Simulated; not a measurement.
# Mo: electron–phonon coupling and the meshes behind it

Mo, cubic, space group Im3̄m (No. 229), a = 3.163 Å. Computed with PBE. λ is the coupling constant of electrons and phonons, and the mesh of the coupling is the one on which the scattering of electrons was summed.

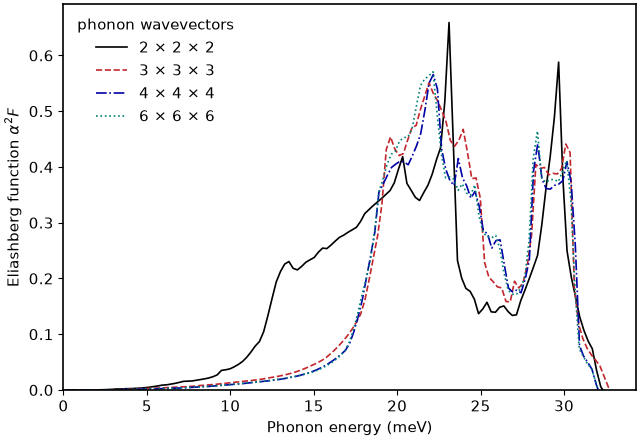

| phonon wavevectors | k-points | mesh of the coupling | λ | resistivity at 300 K (μΩ cm) |
| --- | --- | --- | --- | --- |
| 2 × 2 × 2 | 8 × 8 × 8 | 12 × 12 × 12 | 0.568 | 7.91 |
| 3 × 3 × 3 | 9 × 9 × 9 | 16 × 16 × 16 | 0.457 | 6.34 |
| 4 × 4 × 4 | 12 × 12 × 12 | 20 × 20 × 20 | 0.432 | 5.92 |
| 6 × 6 × 6 | 18 × 18 × 18 | 24 × 24 × 24 | 0.442 | 5.98 |

From the coarsest to the finest set of meshes λ goes from 0.568 to 0.442; the last step changes it by 2.3 %. The meshes of electrons and phonons grow together, so the change belongs to both. How far the last value still is from that of endlessly fine meshes can't be read off these runs.

Wall times of the underlying runs (DFPT phonons and electron-phonon coupling, PBE, Mo, 1 atom, cutoff 420 eV), all on 4 threads of Arm Neoverse V1, shared host:

| k-mesh | q-mesh | dense mesh | wall time |
| --- | --- | --- | --- |
| 8×8×8 | 2×2×2 | 12×12×12 | 25 s |
| 9×9×9 | 3×3×3 | 16×16×16 | 93 s |
| 12×12×12 | 4×4×4 | 20×20×20 | 3.3 min |
| 18×18×18 | 6×6×6 | 24×24×24 | 16 min |
